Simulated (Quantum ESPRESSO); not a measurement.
# The Cl K absorption edge of CdCl₂

CdCl₂ in the trigonal space group R3̄m; a = 3.850 Å and c = 17.460 Å. The nearest neighbours of the Cl atom in question are three Cd at 2.66 Å. The Cl K edge was computed with LDA in Quantum ESPRESSO's XSpectra, from dipole transitions into the empty bands. One of the 12 atoms of the repeated cell carries a full core hole. Each line is drawn as a Lorentzian of 0.4 eV half width that widens to 1.75 eV at 25 eV.

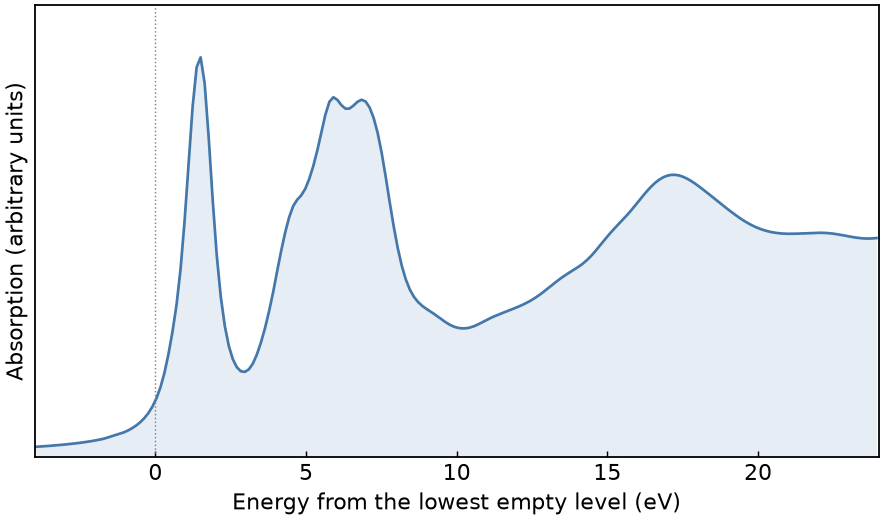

The curve peaks 1.5 eV above the lowest empty level; further maxima stand at 5.9 eV, 6.8 eV and 17.2 eV. Half of the greatest height is reached at 0.9 eV. Only 7.3 Å part a hole from its images, so a larger cell could change the shape somewhat.

Wall times of the underlying runs (LDA, CdCl2, cutoff 51 Ry), all on 8 MPI ranks of Arm Neoverse V2, shared host:

| program | run | atoms | k-mesh | core hole | wall time |
| --- | --- | --- | --- | --- | --- |
| Quantum ESPRESSO's pw.x | SCF | 3 | 8×8×8 | – | 24 s |
| Quantum ESPRESSO's pw.x | SCF | 12 | 3×3×3 | FCH | 26 s |
| Quantum ESPRESSO's xspectra.x | absorption spectrum | 12 | 4×4×4 | FCH | 88 s |

Each time is that of one step. Some steps read the files of earlier runs, which need not all be listed here.

[This study's Quantum ESPRESSO runs used version 7.5.]
